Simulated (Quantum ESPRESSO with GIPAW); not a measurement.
# 17O assignment in Al2O3

The values are calculated: DFT, PBEsol, plane-wave PAW (pslibrary 1.0.0 recipes), scalar-relativistic, GIPAW shieldings (Quantum ESPRESSO with GIPAW, a patched development version). Shieldings are without the macroscopic shape term, which is common to all sites.

```xyz
10
Lattice="4.6138 0.0000 0.0000 0.0000 9.5633 0.0000 0.0000 0.0000 3.1199" Properties=species:S:1:pos:R:3 pbc="T T T"
Al    4.9396    7.9187    0.0000
Al   -0.3259    1.6446    0.0000
Al    2.6328    6.4262    1.5599
Al    1.9810    3.1370    1.5599
O     2.3069    4.7816    1.5599
O     1.1106    7.3994    1.5599
O     1.1963    2.6178    0.0000
O     3.4175    6.9455    0.0000
O     0.0000    0.0000    0.0000
O     3.5032    2.1639    1.5599
```

The cell is a computed entry of the Materials Project; it need not be the form that is stable at ambient conditions. The coordinates shown are those after relaxation (atoms relaxed).

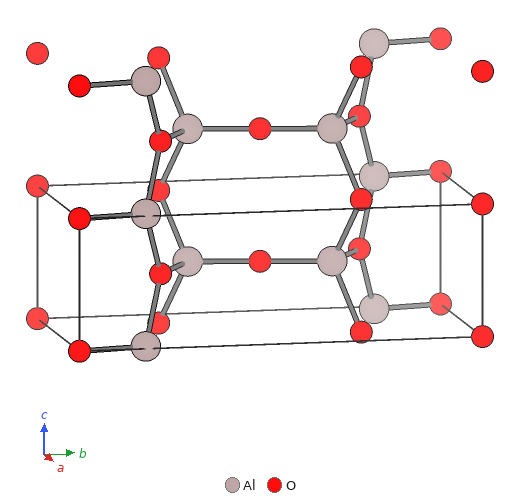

The structure (aluminium light grey, oxygen red). Bonds to atoms that aren't drawn are left out. 1×1×2 cells are drawn. Some periodic images of atoms are drawn too.

The O sites:

```
site  atom no.  atoms in cell  site symmetry              surroundings     bonds (Å)
O(1)         5              2            2/m    bridging Al-O-Al, 180°         1.677
O(2)         6              4              m  tricluster; 3 neighbours  1.81 to 1.82
```

The lines to be assigned:

```
line  σ_iso (ppm)  relative area  span (ppm)   skew
   A        215.3              1        83.6   0.11
   B        210.2              2        54.2  -0.35
```

Q: Assign the lines to the sites.

A: A is O(1) (bridging Al-O-Al, 180°); B is O(2) (tricluster; 3 neighbours). The areas settle A and B, whose multiplicities are unique. The kinds of oxygen differ: bridging Al-O-Al (O(1)) has σ near 215 ppm; tricluster (O(2)) has σ near 210 ppm.

Wall times in the study that this comes from, which may hold more runs than are used here (PBEsol, Al2O3, 10 atoms, k-mesh 5×3×7, cutoff 55 Ry), all on 4 MPI ranks of Arm Neoverse V1, shared host:

| program | run | wall time |
| --- | --- | --- |
| Quantum ESPRESSO's pw.x | SCF | 2 min |
| Quantum ESPRESSO's gipaw.x | NMR shieldings | 12 min |

Each time is that of one step. Some steps read the files of earlier runs, which need not all be listed here.

[Banner, clock, file and message-heading lines were taken out of the pw.x and gipaw.x logs.]

[Logs are printed without paths, hosts, clocks, repeated set-up lines and the standing remarks that a program may print on its own settings, such as how far it seeks lower states.]

[Hosts, paths, dates, database ids (printed as entryN), source tags and the programs' standing remarks are cut or masked in the printed files.]

[This study's Quantum ESPRESSO runs used a patched development version (8.0dev).]
